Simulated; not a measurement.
**BTBT (C14H8S2): a spread of methods and bases**

How do the results and run time of BTBT (C14H8S2) respond when the settings are drawn wide?

The runs use an electronic-structure code, Gaussian basis; the settings change from run to run.

3 further runs of the same task are left out: 3 that didn't finish.

### 1 The molecule

An earlier PBE-D4/def2-SVP relaxation fixed the geometry.

SMILES `c1ccc2c(c1)sc1c3ccccc3sc21`, 24 atoms, charge 0, spin multiplicity 1.

Atoms are counted from 1 here; the program's logs count them from 0.

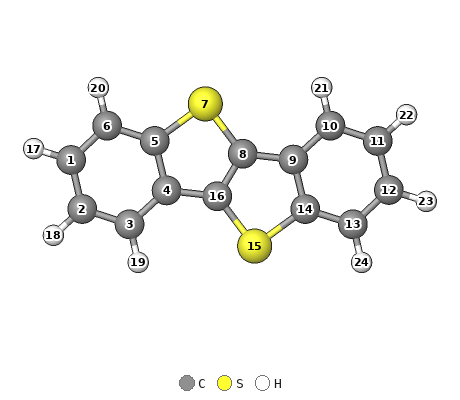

The structure; carbon grey, sulfur yellow, hydrogen white; atoms are numbered from 1 in the order of the file.

### 2 B97/6-31++G**

Set apart from the defaults: atoms shaken by 0.15 Å, relativity set to scalar, the search for lower states set to off.

in.yaml reads:

```yaml
crystal:
  periodic: [false, false, false]
  atoms:
    - {symbol: C, position_ang: [-4.342903, 0.974472, 0.809931]}
    - {symbol: C, position_ang: [-4.145613, 0.564365, -0.592907]}
    - {symbol: C, position_ang: [-3.123217, -0.106370, -0.934320]}
    - {symbol: C, position_ang: [-1.954654, 0.198559, -0.409142]}
    - {symbol: C, position_ang: [-1.909437, 0.914590, 1.194266]}
    - {symbol: C, position_ang: [-3.045545, 1.435702, 1.520915]}
    - {symbol: S, position_ang: [-0.220778, 1.266062, 1.847665]}
    - {symbol: C, position_ang: [0.450991, 0.414060, 0.037190]}
    - {symbol: C, position_ang: [1.826551, 0.128148, 0.463278]}
    - {symbol: C, position_ang: [3.095520, 0.350917, 1.059602]}
    - {symbol: C, position_ang: [4.279910, -0.203690, 0.447424]}
    - {symbol: C, position_ang: [4.267138, -1.182678, -0.828196]}
    - {symbol: C, position_ang: [3.342606, -1.474108, -1.166405]}
    - {symbol: C, position_ang: [1.817579, -1.127934, -0.831875]}
    - {symbol: S, position_ang: [0.172226, -1.184306, -1.885201]}
    - {symbol: C, position_ang: [-0.320433, -0.439918, -0.451231]}
    - {symbol: H, position_ang: [-5.281119, 1.587756, 1.260111]}
    - {symbol: H, position_ang: [-5.110105, 0.024339, -0.956266]}
    - {symbol: H, position_ang: [-3.047020, -0.798743, -2.006297]}
    - {symbol: H, position_ang: [-3.030249, 2.413993, 2.021423]}
    - {symbol: H, position_ang: [2.864505, 0.721864, 1.563568]}
    - {symbol: H, position_ang: [5.142110, -0.113086, 1.152580]}
    - {symbol: H, position_ang: [5.052358, -1.453822, -0.872844]}
    - {symbol: H, position_ang: [3.386611, -1.769762, -2.239332]}
basis:
  gaussian: {orbitals: "6-31++G**"}
hamiltonian: {xc: {name: B97}, pseudopotentials: {relativity: scalar}}
scf: {lower_state_search: off}
output: {forces: true}
```

The run is started by

```console
dft run in.yaml --threads 4 --pin off --events-out ev --progress --plain --max-ram 9574MiB
```

Log, shortened:

```text
Functional definition: B97
  name "B97"
  cite "Becke, J. Chem. Phys. 107, 8554 (1997) doi:10.1063/1.475007"
[...]
      + integral(e_c_pw_opposite_spin*poly(b97_u_opposite, cos0, cos1, cos2))
[...]
3181 factors; integrals over basis functions are off by at most 1.2e-3 eV
[...]
mean field -36338.36989842 eV, -1335.4104627350 hartree, gradient 4.9e-6 eV, S^2 0.000000; 0 other end points of the search recorded, 0 dependent functions left out
[...]
reference -36338.36997670 eV, -1335.4104656120 hartree; 62, 62 occupied and 298, 298 virtual orbitals, 3181 factors
Total energy: -36338.36997670 eV, -1335.4104656120 hartree
Relativity: scalar
Atom 0 at    -4.342903     0.974472     0.809931 Å, force     1.738200     4.295362    -0.318598 eV/Å
Atom 1 at    -4.145613     0.564365    -0.592907 Å, force   -11.654614     0.574150     5.725504 eV/Å
Atom 2 at    -3.123217    -0.106370    -0.934320 Å, force     6.738045    -5.324589    -7.483135 eV/Å
Atom 3 at    -1.954654     0.198559    -0.409142 Å, force     7.335616    -0.934832     7.347233 eV/Å
Atom 4 at    -1.909437     0.914590     1.194266 Å, force     4.412221    -2.336175    -5.423829 eV/Å
Atom 5 at    -3.045545     1.435702     1.520915 Å, force    -5.875815     1.599599    -0.120090 eV/Å
Atom 6 at    -0.220778     1.266062     1.847665 Å, force    -2.245625    -0.671581    -3.043699 eV/Å
[...]
Atom 9 at     3.095520     0.350917     1.059602 Å, force    18.064794   -33.848684   -47.431249 eV/Å
Atom 10 at     4.279910    -0.203690     0.447424 Å, force    -1.508326    -0.084755     2.250695 eV/Å
Atom 11 at     4.267138    -1.182678    -0.828196 Å, force    23.055501    21.698943    23.447397 eV/Å
Atom 12 at     3.342606    -1.474108    -1.166405 Å, force   -45.203319   -12.321083   -20.085090 eV/Å
Atom 13 at     1.817579    -1.127934    -0.831875 Å, force     4.801241     2.285502     1.248169 eV/Å
Atom 14 at     0.172226    -1.184306    -1.885201 Å, force     3.943093    -1.663310     1.430375 eV/Å
Atom 15 at    -0.320433    -0.439918    -0.451231 Å, force   -11.583029    -0.066918    -4.730108 eV/Å
Atom 16 at    -5.281119     1.587756     1.260111 Å, force     1.871247    -1.918926    -1.557698 eV/Å
Atom 17 at    -5.110105     0.024339    -0.956266 Å, force     1.008034     1.779944    -0.084845 eV/Å
Atom 18 at    -3.047020    -0.798743    -2.006297 Å, force    -0.548988     1.954034     2.936387 eV/Å
Atom 19 at    -3.030249     2.413993     2.021423 Å, force    -0.606625    -0.760584     1.094104 eV/Å
Atom 20 at     2.864505     0.721864     1.563568 Å, force   -16.449283    33.837647    46.454716 eV/Å
Atom 21 at     5.142110    -0.113086     1.152580 Å, force    -0.099909    -0.140649    -1.109909 eV/Å
Atom 22 at     5.052358    -1.453822    -0.872844 Å, force    18.551593    -6.033285    -2.745024 eV/Å
Atom 23 at     3.386611    -1.769762    -2.239332 Å, force    -0.656435    -1.685308     0.232846 eV/Å
Dipole moment:     0.303666    -0.120556    -0.301464 e Å
Checks for a lower state left out: stability, starts, cluster_reference, orbital_swaps, neighbouring_geometries, increment
```

It took 36 s on 4 threads of Arm Neoverse V1, shared host; peak memory 2 GiB.

Largest force 61.007 eV/Å, dipole 2.14 D.

### 3 B3LYP/6-31G*

Set apart from the defaults: density fitting with def2-universal-jkfit, D3(BJ) dispersion.

in.yaml reads:

```yaml
crystal:
  periodic: [false, false, false]
  atoms:
    - {symbol: C, position_ang: [-4.306971, 1.066305, 0.657358]}
    - {symbol: C, position_ang: [-4.225271, 0.254162, -0.495957]}
    - {symbol: C, position_ang: [-2.993888, -0.230598, -0.942530]}
    - {symbol: C, position_ang: [-1.817752, 0.096187, -0.231695]}
    - {symbol: C, position_ang: [-1.917495, 0.920435, 0.934975]}
    - {symbol: C, position_ang: [-3.157089, 1.405491, 1.380652]}
    - {symbol: S, position_ang: [-0.352351, 1.223079, 1.690386]}
    - {symbol: C, position_ang: [0.448018, 0.259837, 0.466322]}
    - {symbol: C, position_ang: [1.817685, -0.096640, 0.231994]}
    - {symbol: C, position_ang: [2.993848, 0.230428, 0.942640]}
    - {symbol: C, position_ang: [4.225331, -0.253758, 0.495683]}
    - {symbol: C, position_ang: [4.307034, -1.065945, -0.657590]}
    - {symbol: C, position_ang: [3.157110, -1.405417, -1.380702]}
    - {symbol: C, position_ang: [1.917462, -0.920724, -0.934790]}
    - {symbol: S, position_ang: [0.352297, -1.223630, -1.690022]}
    - {symbol: C, position_ang: [-0.448111, -0.260489, -0.465892]}
    - {symbol: H, position_ang: [-5.285572, 1.439262, 0.994967]}
    - {symbol: H, position_ang: [-5.142360, 0.000724, -1.048450]}
    - {symbol: H, position_ang: [-2.930247, -0.863405, -1.840676]}
    - {symbol: H, position_ang: [-3.222285, 2.038001, 2.278179]}
    - {symbol: H, position_ang: [2.930168, 0.863028, 1.840930]}
    - {symbol: H, position_ang: [5.142457, 0.000184, 1.047890]}
    - {symbol: H, position_ang: [5.285632, -1.438813, -0.995318]}
    - {symbol: H, position_ang: [3.222371, -2.037724, -2.278367]}
basis:
  gaussian: {orbitals: "6-31G*", fitting: {mean_field: def2-universal-jkfit}}
hamiltonian: {xc: {name: B3LYP}, dispersion: d3bj}
scf: {omitted_lower_state_checks: [starts]}
```

The command is unchanged.

Log, shortened:

```text
Functional definition: B3LYP
  name "B3LYP"
  cite "Stephens, Devlin, Chabalowski & Frisch, J. Phys. Chem. 98, 11623 (1994) doi:10.1021/j100096a001"
  cite "Becke, Phys. Rev. A 38, 3098 (1988) doi:10.1103/PhysRevA.38.3098"
  cite "Lee, Yang & Parr, Phys. Rev. B 37, 785 (1988) doi:10.1103/PhysRevB.37.785"
  cite "Vosko, Wilk & Nusair, Can. J. Phys. 58, 1200 (1980) doi:10.1139/p80-159"
[...]
1450 factors; integrals over basis functions are off by at most 6.6e-2 eV
[...]
mean field -36319.19767648 eV, -1334.7058965744 hartree, gradient 3.6e-5 eV, S^2 0.000000; 0 other end points of the search recorded, 0 dependent functions left out
reference -36319.19802645 eV, -1334.7059094353 hartree; 62, 62 occupied and 202, 202 virtual orbitals, 1450 factors
Total energy: -36320.98290363 eV, -1334.7715024618 hartree
Checks for a lower state left out: starts
```

Wall time 10 s (4 threads of Arm Neoverse V1, shared host).

### 4 wPBEh/6-31G*

Set apart from the defaults: density fitting with def2-universal-jkfit, relativity set to scalar, high accuracy, the search for lower states set to light.

in.yaml, as its differences from that of step 3:

```diff
@@ -29,3 +29,5 @@
   gaussian: {orbitals: "6-31G*", fitting: {mean_field: def2-universal-jkfit}}
-hamiltonian: {xc: {name: B3LYP}, dispersion: d3bj}
-scf: {omitted_lower_state_checks: [starts]}
+hamiltonian: {xc: {name: wPBEh}, pseudopotentials: {relativity: scalar}}
+accuracy: high
+scf: {lower_state_search: light}
+output: {forces: true}
```

Launched as before.

Log, shortened:

```text
Functional definition: wPBEh
  name "wPBEh"
  cite "Heyd, Scuseria & Ernzerhof, J. Chem. Phys. 118, 8207 (2003) doi:10.1063/1.1564060"
  cite "Krukau, Vydrov, Izmaylov & Scuseria, J. Chem. Phys. 125, 224106 (2006) doi:10.1063/1.2404663"
  cite "Heyd & Scuseria, J. Chem. Phys. 120, 7274 (2004) doi:10.1063/1.1668634"
  cite "Ernzerhof & Perdew, J. Chem. Phys. 109, 3313 (1998) doi:10.1063/1.476928"
  cite "Perdew, Burke & Ernzerhof, Phys. Rev. Lett. 77, 3865 (1996) doi:10.1103/PhysRevLett.77.3865"
  parent pbe
[...]
1450 factors; integrals over basis functions are off by at most 6.6e-2 eV
1450 factors; integrals over basis functions are off by at most 4.6e-10 eV
[...]
mean field -36353.92914255 eV, -1335.9822544104 hartree, gradient 2.7e-8 eV, S^2 0.000000; 0 other end points of the search recorded, 0 dependent functions left out
[...]
Atom 14 at     0.352297    -1.223630    -1.690022 Å, force     0.082147     0.193500     0.295235 eV/Å
Atom 15 at    -0.448111    -0.260489    -0.465892 Å, force     0.459359     0.249439     0.453055 eV/Å
Atom 16 at    -5.285572     1.439262     0.994967 Å, force     0.446955    -0.174723    -0.161144 eV/Å
Atom 17 at    -5.142360     0.000724    -1.048450 Å, force     0.421231     0.117205     0.255394 eV/Å
Atom 18 at    -2.930247    -0.863405    -1.840676 Å, force    -0.047553     0.284155     0.398617 eV/Å
Atom 19 at    -3.222285     2.038001     2.278179 Å, force     0.022503    -0.283917    -0.403578 eV/Å
Atom 20 at     2.930168     0.863028     1.840930 Å, force     0.047651    -0.283638    -0.399005 eV/Å
Atom 21 at     5.142457     0.000184     1.047890 Å, force    -0.421296    -0.118122    -0.255100 eV/Å
Atom 22 at     5.285632    -1.438813    -0.995318 Å, force    -0.446843     0.175474     0.161027 eV/Å
Atom 23 at     3.222371    -2.037724    -2.278367 Å, force    -0.022713     0.283394     0.403934 eV/Å
Dipole moment:     0.000003     0.000088    -0.000056 e Å
```

Wall time 29 s (4 threads of Arm Neoverse V1, shared host); peak memory 1.8 GiB.

Largest force 0.692 eV/Å, dipole 0.00 D.

### 5 The runs in one table

| level | charge | multiplicity | geometry | functions | energy (eV) | time |
| --- | --- | --- | --- | --- | --- | --- |
| B97/6-31++G** | 0 | 1 | shaken | 360 | -36338.370 | 36 s |
| B3LYP/6-31G* | 0 | 1 | relaxed | 264 | -36320.983 | 10 s |
| wPBEh/6-31G* | 0 | 1 | relaxed | 264 | -36353.929 | 29 s |

### 6 Outcome

```
                                         quantity                value
                                             runs                    3
                                         quickest   B3LYP/6-31G*, 10 s
                                          slowest  B97/6-31++G**, 36 s
spread of total energies, same state and geometry              32.9 eV
```

**Reading.** Run time spans a factor of 4, from B3LYP/6-31G* to B97/6-31++G**. The jobs differ in tasks and options as well as level. Total energies at one charge and spin differ by 33 eV between levels, so only differences within one level mean anything. Some of these runs are scalar-relativistic and others not, which shifts the totals of all-electron atoms past neon by eV; core potentials, where a basis has them, take the core out of the total altogether. At the PBE-D4/def2-SVP geometry and in the same state, runs without warnings or point charges leave forces up to 0.69 eV/Å (wPBEh/6-31G*), against 61.0 eV/Å where the atoms were moved.
